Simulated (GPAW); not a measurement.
# Bands by layer and vacuum level of bilayer P

Aim: the bands that angle-resolved photoemission would see on bilayer P, and the vacuum level.

Main program and level: GPAW 26.7.0; DFT, PBEsol, PAW datasets of GPAW, plane waves, scalar-relativistic.

### Step 1. The structure

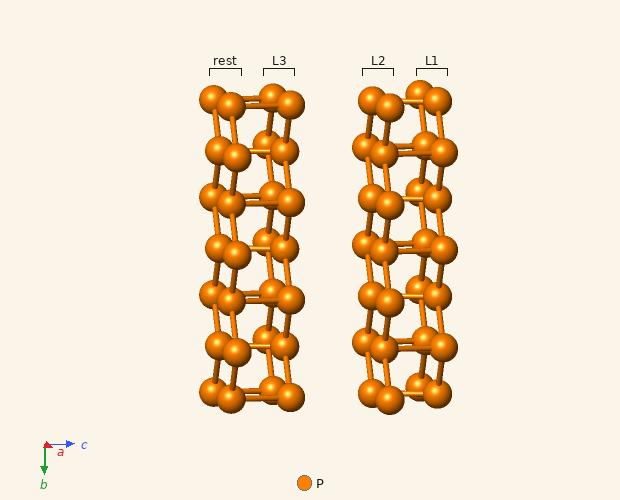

The starting structure, seen from the side, with the c axis across the page (phosphorus orange). 2×3×1 cells are drawn. Some periodic images of atoms are drawn too.

The cell holds 8 atoms: 8 P. Cell: a = 4.379 Å, b = 3.316 Å, c = 22.373 Å, α = 90.0°, β = 90.0°, γ = 90.0°. It derives from P. How the cell was made: sheets cut from a layered crystal; 2 sheets. Regions: L1, 2 atoms (2 P); L2, 2 atoms (2 P); L3, 2 atoms (2 P); rest, 2 atoms (2 P). Vacuum lies along c.

Structure file:

```xyz
8
Lattice="4.3793 0.0000 0.0000 0.0000 3.3164 0.0000 0.0000 0.0000 22.3728" Properties=species:S:1:pos:R:3
P     1.8363    1.6582   14.8728
P     0.3533    0.0000   14.8728
P     4.0260    0.0000   12.7420
P     2.5430    1.6582   12.7420
P     1.8363    0.0000    9.6308
P     0.3533    1.6582    9.6308
P     4.0260    1.6582    7.5000
P     2.5430    0.0000    7.5000
```

### Step 2. Relaxation

Levels and vacuum steps follow bond lengths, so the atoms are relaxed first.

Input file run.py:

```python
import json
import numpy as np
from ase import Atoms
from ase.parallel import paropen
from gpaw import GPAW, PW, FermiDirac, Mixer, MixerDif, setup_paths
from ase.constraints import FixAtoms
from ase.optimize import BFGS

setup_paths.insert(0, '.')
atoms = Atoms(['P', 'P', 'P', 'P', 'P', 'P', 'P', 'P'],
              cell=[[4.3793, 0.0, 0.0], [0.0, 3.3164, 0.0], [0.0, 0.0, 22.372768]],
              scaled_positions=[[0.41932, 0.5, 0.664771], [0.08068, 0.0, 0.664771], [0.91932, 0.0, 0.569532], [0.58068, 0.5, 0.569532], [0.41932, 0.0, 0.430468], [0.08068, 0.5, 0.430468], [0.91932, 0.5, 0.335229], [0.58068, 0.0, 0.335229]],
              pbc=(True, True, True))
params = dict(mode=PW(420),
              xc='PBEsol',
              kpts={'size': (6, 6, 1), 'gamma': True},
              occupations=FermiDirac(0.02),
              nbands=-8,
              maxiter=200,
              txt='gs.txt',
              mixer=Mixer(0.05, 8, 80))
atoms.calc = calc = GPAW(**params)
opt = BFGS(atoms, trajectory='relax.traj', logfile='relax.log')
done = opt.run(fmax=0.03, steps=45)
atoms.get_potential_energy()
ef = calc.get_fermi_level()
nk, ns = len(calc.get_ibz_k_points()), calc.get_number_of_spins()
out = dict(free=atoms.get_potential_energy(force_consistent=True), ef=ef, nel=calc.get_number_of_electrons(), cell=atoms.cell[:], frac=atoms.get_scaled_positions(wrap=False),
           eig=[[calc.get_eigenvalues(k, s) for k in range(nk)] for s in range(ns)], forces=atoms.get_forces(apply_constraint=False), done=bool(done))
out['v'] = calc.get_electrostatic_potential().mean(axis=(0, 1))
with paropen('out.json', 'w') as f:
    json.dump(out, f, default=lambda a: a.tolist())
```

The run is started by

```bash
$ gpaw-setup -f PBEsol P > setup.log
$ OMP_NUM_THREADS=1 mpirun -n 4 gpaw python run.py > run.log
```

Numbers of over 12 decimals in the logs are rounded to 6 here.

The program printed:

```text
__  _  _
 | _ |_)|_||  |
 |__||  | ||/\| - 26.7.0

units:  Angstrom and eV
cores:  4
OpenMP: True

Versions:

Paths:

Git-hashes:

OMP_NUM_THREADS: 1

Environment variables:
  GPAW_CPUPY:          False
  GPAW_DEBUG:          False
  GPAW_MPI_BACKEND:    cgpaw
  GPAW_MPI_OPTIONS:    None
  GPAW_NO_C_EXTENSION: False
  GPAW_NO_GPU_MPI:     False
  GPAW_TRACE:          False
  GPAW_USE_GPUS:       False

Input parameters:
  mode=PW(ecut=420.0),
  kpts=MonkhorstPack(size=(6, 6, 1), gamma=True),
  maxiter=200,
  mixer=Pulay(name='pulay', nmaxold=8, beta=0.05, weight=80, sigma=0.015, g_ss=None),
  nbands=-8,
  occupations=Occupations(name='fermi-dirac', width=0.02, fixmagmom=False),
  xc=XC(name='PBEsol')

Diagonalizing LCAO Hamiltonian
Converting LCAO to pw mode
   .----------.
  /|          |
 * |          |
 | |          |
 | |          |
 | |          |
 | |          |
 | |          |
 | |          |
 | |          |
 | |   P      |
 |P|          |
 | |          |
 | |    P     |
 | |       P  |
 | |          |
 | P          |
 | |  P       |
 | |          |
 | |        P |
 | |   P      |
 | |          |
 | |          |
 | |          |
 | |          |
 | |          |
 | |          |
 | .----------.
 |/          /
 *----------*

Atoms  # Å, Bohr magnetons
|   | symbol |        x |        y |         z |    initial magnetic moments |
|---|--------|----------|----------|-----------|-----------------------------|
| 0 |      P | 1.836328 | 1.658200 | 14.872767 | ( 0.0000,  0.0000,  0.0000) |
| 1 |      P | 0.353322 | 0.000000 | 14.872767 | ( 0.0000,  0.0000,  0.0000) |
| 2 |      P | 4.025978 | 0.000000 | 12.742007 | ( 0.0000,  0.0000,  0.0000) |
| 3 |      P | 2.542972 | 1.658200 | 12.742007 | ( 0.0000,  0.0000,  0.0000) |
| 4 |      P | 1.836328 | 0.000000 |  9.630761 | ( 0.0000,  0.0000,  0.0000) |
| 5 |      P | 0.353322 | 1.658200 |  9.630761 | ( 0.0000,  0.0000,  0.0000) |
| 6 |      P | 4.025978 | 1.658200 |  7.500001 | ( 0.0000,  0.0000,  0.0000) |
| 7 |      P | 2.542972 | 0.000000 |  7.500001 | ( 0.0000,  0.0000,  0.0000) |

Unit cell  # Å
| periodic |        x |        y |         z |   lengths |    angles |
|----------|----------|----------|-----------|-----------|-----------|
|      yes | 4.379300 | 0.000000 |  0.000000 |  4.379300 | 90.000000 |
|      yes | 0.000000 | 3.316400 |  0.000000 |  3.316400 | 90.000000 |
|      yes | 0.000000 | 0.000000 | 22.372768 | 22.372768 | 90.000000 |

Number of symmetries: 2
Symmetry operations  # r_c * U_cc + t_c -> r_c
|   | kind |            matrix            |
|---|------|------------------------------|
| 0 |  E   |  1, 0, 0,  0, 1, 0,  0, 0, 1 |
| 1 |  σ   |  1, 0, 0,  0,-1, 0,  0, 0, 1 |

BZ-sampling:
  Number of BZ points: 36
  Number of IBZ points: 16

  Monkhorst-Pack size: [6, 6, 1]
  Monkhorst-Pack shift: [0.083333, 0.083333, 0.0]

K-points  # in reciprocal-cell coordinates
|     |                                coordinates |     weight |
|-----|--------------------------------------------|------------|
|   0 | (  0.00000000,   0.00000000,   0.00000000) | 0.02777778 |
|   1 | (  0.00000000,   0.16666667,   0.00000000) | 0.05555556 |
|   2 | (  0.00000000,   0.33333333,   0.00000000) | 0.05555556 |
|   3 | (  0.00000000,   0.50000000,   0.00000000) | 0.02777778 |
|   4 | (  0.16666667,   0.00000000,   0.00000000) | 0.05555556 |
|   5 | (  0.16666667,   0.16666667,   0.00000000) | 0.11111111 |
|   6 | (  0.16666667,   0.33333333,   0.00000000) | 0.11111111 |
|   7 | (  0.16666667,   0.50000000,   0.00000000) | 0.05555556 |
|   8 | (  0.33333333,   0.00000000,   0.00000000) | 0.05555556 |
|   9 | (  0.33333333,   0.16666667,   0.00000000) | 0.11111111 |
| ... |                                            |            |
|  15 | (  0.50000000,   0.50000000,   0.00000000) | 0.02777778 |

Plane wave coefficients: 6403
Cutoff: 420.0 eV

Spin-components: 1 (collinear spins)
Bands:           28
Projectors:      40
Spin-degeneracy: 2
Datatype:        complex128

  Storage: CPU
  Wave functions: 45_896_704 bytes (11_474_176 per core)
  Projectors: 36_061_696 bytes (9_015_424 per core)

Parallelization:
  kpt:    4
  domain: 1
  band:   1

Density:
  Valence electrons: 40.0
  Components: 1
  Grid points: [ 21  16 108]
  Charge: 0.0  # |e|

Potential:
  Grid points: [ 21  16 108]

species:
  P:
    name:    Phosphorus
    Z:       15.0
    valence: 5
    core:    10
    charge:  0.0  # [|e|]
    compensation charges:
      type: gauss
      rc: 0.30  # [Å]
      lmax: 2
    cutoffs:
      filter: 1.69  # [Å]
      core: 1.81  # [Å]
    projectors
    | kind |    occ | energy [eV] | rcut [Å] |
    |------|--------|-------------|----------|
    |   3s |  2.000 |     -13.916 |    0.953 |
    |   3p |  3.000 |      -5.479 |    0.953 |
    |    s |        |      13.296 |    0.953 |
    |    p |        |      21.732 |    0.953 |
    |    d |        |       0.000 |    0.953 |

    Using partial waves for P as LCAO basis

Reference energy: -74295.133943  # eV

eigensolver:
  PPCG
  Converge bands: occupied
  niter=2

density mixing:
  Pulay-Mixer
  Linear mixing parameters: 0.05
  Old densities: 8
  Fourier metric: weight=80, sigma=0.015

occupation numbers:
  Fermi-Dirac:
    width: 0.0200  # eV

poisson solver:
  ecut: 3360.0  # eV

xc functional:
  name: PBEsol with 2 nearest neighbor stencil

Initialization done in: 1.878 s

convergence criteria:
- Maximum [total energy] change in last 3 cyles: 0.0005 eV / valence electron
- Maximum integral of absolute [dens]ity change: 0.0001 electrons / valence electron
- Maximum integral of absolute [eigenst]ate change: 4e-08 eV^2 / valence electron
maximum number of iterations: 200

SCF iterations
|iter     |     time |      energy | eigst |  dens |
|---------|----------|-------------|-------|-------|
|iter:   1|       0s |  -45.751239 | +0.19 |       |
|iter:   2|       1s |  -45.830458 | -1.42 | -1.01 |
|iter:   3|       2s |  -45.580966 | -2.33 | -1.05 |
|iter:   4|       2s |  -45.559861 | -2.76 | -1.43 |
|iter:   5|       3s |  -45.555474 | -3.48 | -1.90 |
|iter:   6|       4s |  -45.557126c| -4.09 | -2.00 |
|iter:   7|       4s |  -45.552148c| -3.67 | -2.12 |
|iter:   8|       5s |  -45.552371c| -4.47 | -2.79 |
|iter:   9|       6s |  -45.552015c| -4.75 | -2.76 |
|iter:  10|       6s |  -45.551984c| -5.32 | -3.35 |
|iter:  11|       7s |  -45.551983c| -6.61 | -3.64 |
|iter:  12|       8s |  -45.551982c| -7.02 | -3.79 |
|iter:  13|       8s |  -45.551983c| -7.66c| -4.01c|

Converged in 13 steps
SCF loop duration: 8.545 s (0.657 s/step)
Energy contributions relative to reference atoms: (reference = -74295.133943)

Energy contributions:
  Kinetic:          45.353406
  Coulomb:         -43.792028
  Zero:             -0.166211
  External:          0.000000
  Xc:              -46.947110
  Entropy:          -0.000078
  Spinorbit:         0.000000
  ----------------------------
  Free energy:     -45.552022
  Extrapolated:    -45.551983

dipole moment: (0.000013, -35.963481, 0.000064)  # |e|*Ang

Fermi level: 0.732
Eigenvalues  # (at kpt = [0.000, 0.000, 0.000])
| band index |      eig [eV] | occ [0-2] |
|------------|---------------|-----------|
|          0 |       -15.073 |     2.000 |
|        ... |               |           |
|         12 |        -3.448 |     2.000 |
|         13 |        -3.355 |     2.000 |
|         14 |        -1.999 |     2.000 |
|         15 |        -1.731 |     2.000 |
|         16 |        -1.579 |     2.000 |
|         17 |        -1.477 |     2.000 |
|         18 |        -0.203 |     2.000 |
|         19 |         0.629 |     1.989 |
|         20 |         0.836 |     0.011 |
|         21 |         1.418 |     0.000 |
|         22 |         1.430 |     0.000 |
|         23 |         1.660 |     0.000 |
|         24 |         2.686 |     0.000 |
|         25 |         2.859 |     0.000 |
|         26 |         3.592 |     0.000 |
|         27 |         3.690 |     0.000 |

Gap: 0.207 eV
Transition (v -> c):
  (s=0, k=0, n=19, [0.00, 0.00, 0.00]) -> (s=0, k=0, n=20, [0.00, 0.00, 0.00])
No difference between direct/indirect transitions

Forces  # eV/Ang
|        x |       y |        z |
|----------|---------|----------|
| -0.00200 | 0.00000 | -0.00792 |  # P    0
|  0.00200 | 0.00000 | -0.00792 |  # P    1
|  0.07228 | 0.00000 | -0.03484 |  # P    2
| -0.07229 | 0.00000 | -0.03484 |  # P    3
|  0.07229 | 0.00000 |  0.03484 |  # P    4
| -0.07228 | 0.00000 |  0.03484 |  # P    5
| -0.00200 | 0.00000 |  0.00792 |  # P    6
|  0.00200 | 0.00000 |  0.00792 |  # P    7

Force computation time: 0.166  # s
   .----------.
  /|          |
 * |          |
 | |          |
 | |          |
 | |          |
 | |          |
 | |          |
 | |          |
 | |          |
 | |   P      |
 |P|          |
 | |          |
 | |    P     |
 | |       P  |
 | |          |
 | P          |
 | |  P       |
 | |          |
 | |        P |
 | |   P      |
 | |          |
 | |          |
 | |          |
 | |          |
 | |          |
 | |          |
 | .----------.
 |/          /
 *----------*

Atoms  # Å, Bohr magnetons
|   | symbol |        x |        y |         z |    initial magnetic moments |
|---|--------|----------|----------|-----------|-----------------------------|
| 0 |      P | 1.836299 | 1.658200 | 14.872654 | ( 0.0000,  0.0000,  0.0000) |
| 1 |      P | 0.353351 | 0.000000 | 14.872654 | ( 0.0000,  0.0000,  0.0000) |
| 2 |      P | 4.027011 | 0.000000 | 12.741510 | ( 0.0000,  0.0000,  0.0000) |
| 3 |      P | 2.541939 | 1.658200 | 12.741510 | ( 0.0000,  0.0000,  0.0000) |
| 4 |      P | 1.837361 | 0.000000 |  9.631258 | ( 0.0000,  0.0000,  0.0000) |
| 5 |      P | 0.352289 | 1.658200 |  9.631258 | ( 0.0000,  0.0000,  0.0000) |
| 6 |      P | 4.025949 | 1.658200 |  7.500114 | ( 0.0000,  0.0000,  0.0000) |
| 7 |      P | 2.543001 | 0.000000 |  7.500114 | ( 0.0000,  0.0000,  0.0000) |

Unit cell  # Å
| periodic |        x |        y |         z |   lengths |    angles |
|----------|----------|----------|-----------|-----------|-----------|
|      yes | 4.379300 | 0.000000 |  0.000000 |  4.379300 | 90.000000 |
|      yes | 0.000000 | 3.316400 |  0.000000 |  3.316400 | 90.000000 |
|      yes | 0.000000 | 0.000000 | 22.372768 | 22.372768 | 90.000000 |

Initialization done in: 0.215 s

convergence criteria:
- Maximum [total energy] change in last 3 cyles: 0.0005 eV / valence electron
- Maximum integral of absolute [dens]ity change: 0.0001 electrons / valence electron
- Maximum integral of absolute [eigenst]ate change: 4e-08 eV^2 / valence electron
maximum number of iterations: 200

SCF iterations
|iter     |     time |      energy | eigst |  dens |
|---------|----------|-------------|-------|-------|
|iter:   1|       9s |  -45.553079c| -4.36 |       |
|iter:   2|      10s |  -45.552609c| -5.14 | -2.86 |
|iter:   3|      11s |  -45.552360c| -4.87 | -3.10 |
|iter:   4|      11s |  -45.552350c| -5.83 | -3.59 |
|iter:   5|      12s |  -45.552329c| -6.08 | -3.74 |
|iter:   6|      13s |  -45.552325c| -6.82 | -3.96 |
|iter:   7|      13s |  -45.552324c| -7.58c| -4.20c|

Converged in 7 steps
SCF loop duration: 4.472 s (0.639 s/step)
Energy contributions relative to reference atoms: (reference = -74295.133943)

Energy contributions:
  Kinetic:          45.328000
  Coulomb:         -43.770829
  Zero:             -0.178854
  External:          0.000000
  Xc:              -46.930601
  Entropy:          -0.000080
  Spinorbit:         0.000000
  ----------------------------
  Free energy:     -45.552364
  Extrapolated:    -45.552324

dipole moment: (0.000721, -35.962776, 0.003685)  # |e|*Ang

Fermi level: 0.731
Eigenvalues  # (at kpt = [0.000, 0.000, 0.000])
| band index |      eig [eV] | occ [0-2] |
|------------|---------------|-----------|
|          0 |       -15.070 |     2.000 |
|        ... |               |           |
|         12 |        -3.442 |     2.000 |
|         13 |        -3.349 |     2.000 |
|         14 |        -1.999 |     2.000 |
|         15 |        -1.725 |     2.000 |
|         16 |        -1.572 |     2.000 |
|         17 |        -1.481 |     2.000 |
|         18 |        -0.204 |     2.000 |
|         19 |         0.629 |     1.988 |
|         20 |         0.835 |     0.011 |
|         21 |         1.422 |     0.000 |
|         22 |         1.436 |     0.000 |
|         23 |         1.664 |     0.000 |
|         24 |         2.690 |     0.000 |
|         25 |         2.864 |     0.000 |
|         26 |         3.591 |     0.000 |
|         27 |         3.690 |     0.000 |

Gap: 0.206 eV
Transition (v -> c):
  (s=0, k=0, n=19, [0.00, 0.00, 0.00]) -> (s=0, k=0, n=20, [0.00, 0.00, 0.00])
No difference between direct/indirect transitions

Forces  # eV/Ang
|        x |       y |        z |
|----------|---------|----------|
|  0.00587 | 0.00000 | -0.00166 |  # P    0
| -0.00587 | 0.00000 | -0.00166 |  # P    1
|  0.04709 | 0.00000 | -0.03654 |  # P    2
| -0.04709 | 0.00000 | -0.03654 |  # P    3
|  0.04709 | 0.00000 |  0.03654 |  # P    4
| -0.04709 | 0.00000 |  0.03654 |  # P    5
|  0.00587 | 0.00000 |  0.00166 |  # P    6
| -0.00587 | 0.00000 |  0.00166 |  # P    7

Force computation time: 0.169  # s
   .----------.
  /|          |
 * |          |
 | |          |
 | |          |
 | |          |
 | |          |
 | |          |
 | |          |
 | |          |
 | |   P      |
 |P|          |
 | |          |
 | |    P     |
 | |       P  |
 | |          |
 | P          |
 | |  P       |
 | |          |
 | |        P |
 | |   P      |
 | |          |
 | |          |
 | |          |
 | |          |
 | |          |
 | |          |
 | .----------.
 |/          /
 *----------*

Atoms  # Å, Bohr magnetons
|   | symbol |        x |         y |         z |    initial magnetic moments |
|---|--------|----------|-----------|-----------|-----------------------------|
| 0 |      P | 1.836585 |  1.658200 | 14.872520 | ( 0.0000,  0.0000,  0.0000) |
| 1 |      P | 0.353065 |  0.000000 | 14.872520 | ( 0.0000,  0.0000,  0.0000) |
| 2 |      P | 4.029859 |  0.000000 | 12.739433 | ( 0.0000,  0.0000,  0.0000) |
| 3 |      P | 2.539091 |  1.658200 | 12.739433 | ( 0.0000,  0.0000,  0.0000) |
| 4 |      P | 1.840209 | -0.000000 |  9.633335 | ( 0.0000,  0.0000,  0.0000) |
| 5 |      P | 0.349441 |  1.658200 |  9.633335 | ( 0.0000,  0.0000,  0.0000) |
| 6 |      P | 4.026235 |  1.658200 |  7.500248 | ( 0.0000,  0.0000,  0.0000) |
| 7 |      P | 2.542715 |  0.000000 |  7.500248 | ( 0.0000,  0.0000,  0.0000) |

Unit cell  # Å
| periodic |        x |        y |         z |   lengths |    angles |
|----------|----------|----------|-----------|-----------|-----------|
|      yes | 4.379300 | 0.000000 |  0.000000 |  4.379300 | 90.000000 |
|      yes | 0.000000 | 3.316400 |  0.000000 |  3.316400 | 90.000000 |
|      yes | 0.000000 | 0.000000 | 22.372768 | 22.372768 | 90.000000 |

Initialization done in: 0.216 s

convergence criteria:
- Maximum [total energy] change in last 3 cyles: 0.0005 eV / valence electron
- Maximum integral of absolute [dens]ity change: 0.0001 electrons / valence electron
- Maximum integral of absolute [eigenst]ate change: 4e-08 eV^2 / valence electron
maximum number of iterations: 200

SCF iterations
|iter     |     time |      energy | eigst |  dens |
|---------|----------|-------------|-------|-------|
|iter:   1|      14s |  -45.560269c| -3.38 |       |
|iter:   2|      15s |  -45.555746c| -4.17 | -2.37 |
|iter:   3|      16s |  -45.553305c| -3.89 | -2.61 |
|iter:   4|      16s |  -45.553160c| -4.69 | -3.06 |
|iter:   5|      17s |  -45.552916c| -5.00 | -3.19 |
|iter:   6|      18s |  -45.552850c| -5.72 | -3.42 |
|iter:   7|      18s |  -45.552849c| -6.96 | -3.69 |
|iter:   8|      19s |  -45.552847c| -6.57 | -3.73 |
|iter:   9|      20s |  -45.552846c| -7.35 | -4.01c|
|iter:  10|      20s |  -45.552845c| -7.37 | -4.24c|
|iter:  11|      21s |  -45.552845c| -8.07c| -4.78c|

Converged in 11 steps
SCF loop duration: 6.900 s (0.627 s/step)
Energy contributions relative to reference atoms: (reference = -74295.133943)

Energy contributions:
  Kinetic:          44.830297
  Coulomb:         -43.382583
  Zero:             -0.178144
  External:          0.000000
  Xc:              -46.822370
  Entropy:          -0.000090
  Spinorbit:         0.000000
  ----------------------------
  Free energy:     -45.552891
  Extrapolated:    -45.552845

dipole moment: (0.000064, -35.964246, 0.000327)  # |e|*Ang

Fermi level: 0.728
Eigenvalues  # (at kpt = [0.000, 0.000, 0.000])
| band index |      eig [eV] | occ [0-2] |
|------------|---------------|-----------|
|          0 |       -15.057 |     2.000 |
|        ... |               |           |
|         12 |        -3.424 |     2.000 |
|         13 |        -3.331 |     2.000 |
|         14 |        -2.000 |     2.000 |
|         15 |        -1.708 |     2.000 |
|         16 |        -1.550 |     2.000 |
|         17 |        -1.492 |     2.000 |
|         18 |        -0.209 |     2.000 |
|         19 |         0.628 |     1.987 |
|         20 |         0.829 |     0.013 |
|         21 |         1.432 |     0.000 |
|         22 |         1.451 |     0.000 |
|         23 |         1.679 |     0.000 |
|         24 |         2.701 |     0.000 |
|         25 |         2.879 |     0.000 |
|         26 |         3.590 |     0.000 |
|         27 |         3.691 |     0.000 |

Gap: 0.201 eV
Transition (v -> c):
  (s=0, k=0, n=19, [0.00, 0.00, 0.00]) -> (s=0, k=0, n=20, [0.00, 0.00, 0.00])
No difference between direct/indirect transitions

Forces  # eV/Ang
|        x |       y |        z |
|----------|---------|----------|
|  0.00737 | 0.00000 | -0.01427 |  # P    0
| -0.00737 | 0.00000 | -0.01427 |  # P    1
| -0.00657 | 0.00000 | -0.02429 |  # P    2
|  0.00656 | 0.00000 | -0.02429 |  # P    3
| -0.00656 | 0.00000 |  0.02429 |  # P    4
|  0.00657 | 0.00000 |  0.02429 |  # P    5
|  0.00737 | 0.00000 |  0.01427 |  # P    6
| -0.00737 | 0.00000 |  0.01427 |  # P    7

Force computation time: 0.173  # s
```

Elapsed: 25 s, on 4 MPI ranks of Intel Xeon Platinum 8488C (Sapphire Rapids), shared host; 97 s of CPU time.

No atom moved by 0.005 Å in the relaxation.

A gap read on the k-mesh alone can miss the band edges.

Numbers from this step:

- free energy: -45.55 eV
- Fermi energy: 0.7280 eV
- gap on the k-mesh: 0.2006 eV
- ionisation potential, upper face: 4.537 eV
- upper vacuum level less the lowest empty level (Kohn–Sham affinity): 4.336 eV
- ionisation potential, lower face: 4.537 eV

(Continued in part 2 of 2.)

[Logs are printed without paths, hosts, clocks, repeated set-up lines and the standing remarks that a program may print on its own settings, such as how far it seeks lower states.]

[Hosts, paths, dates, database ids (printed as entryN), source tags and the programs' standing remarks are cut or masked in the printed files.]

[Maps of the electrostatic potential energy from the unnamed code leave out the sawtooth potential of an applied field or a dipole correction, so their vacuum need not be flat; work functions include it.]
